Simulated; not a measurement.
# GaS: X-ray emission and the states behind it

GaS, hexagonal, space group P6₃/mmc (No. 194), a = 3.585 Å and c = 15.500 Å. Computed with PBEsol (a plane-wave cutoff of 420 eV and 12 × 12 × 2 k-points); the density of states was taken on 12 × 12 × 4 k-points. Each emission line was made from the density of states around the emitting atom, broadened by 0.2 eV (Gaussian, full width), by the core hole's lifetime and by 0.03 eV more for each eV of depth, for the lifetime of the hole that is left in the band, without transition matrix elements; energies count from the valence-band top, not from the core level.

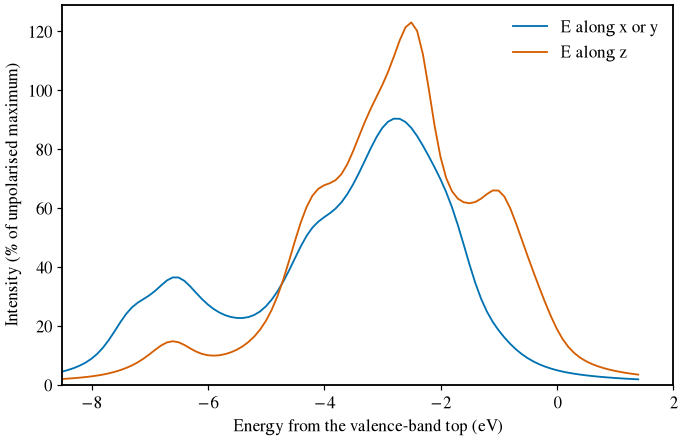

Peaks of over 60 % of a curve's maximum lie at −2.8 eV with E along x or y; −2.5 eV with E along z. The S K-beta line shows p states of S, and light polarised along an axis picks the p orbitals that point along it. The difference between the curves is the anisotropy of these orbitals in the crystal.

Measured cost: 12 s on 4 threads of Arm Neoverse V1, shared host (SCF, fields at the nuclei and DOS, PBEsol, GaS, 8 atoms, k-mesh 12×12×2, cutoff 420 eV, dense mesh 12×12×4).
